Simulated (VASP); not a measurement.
# Pr: which moments are parallel?

Pr (space group P6₃/mmc, No. 194). Collinear spins, PBE+U in VASP. Arrows show the moments; their direction in space is only a way to draw them. Thin lines mark a cell that repeats in the calculation.

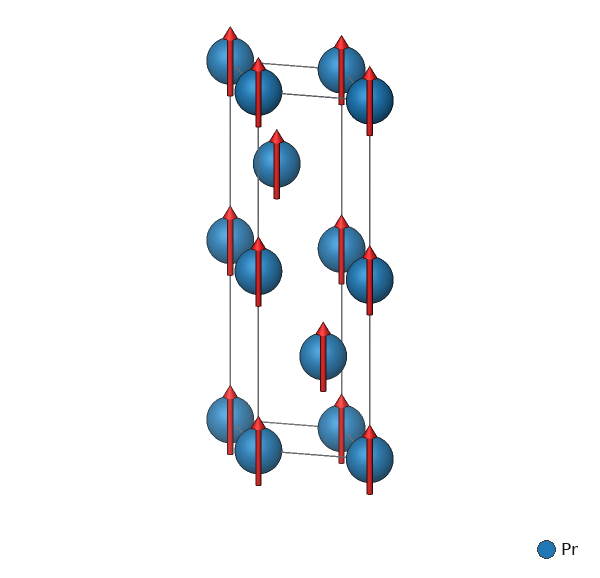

The Pr atoms carry 2.13 to 2.34 μB each, as VASP attributes them to the atoms. All Pr moments point the same way: the order is ferromagnetic. One run doesn't tell whether another order has a lower energy.

Cost of the run (VASP, cell relaxation, PBE+U, spin-polarised, Pr, 4 atoms, k-mesh 6×6×2, cutoff 410 eV): 15 min of wall time on 1 MPI rank of Intel Xeon 6975P-C (Granite Rapids), shared host.
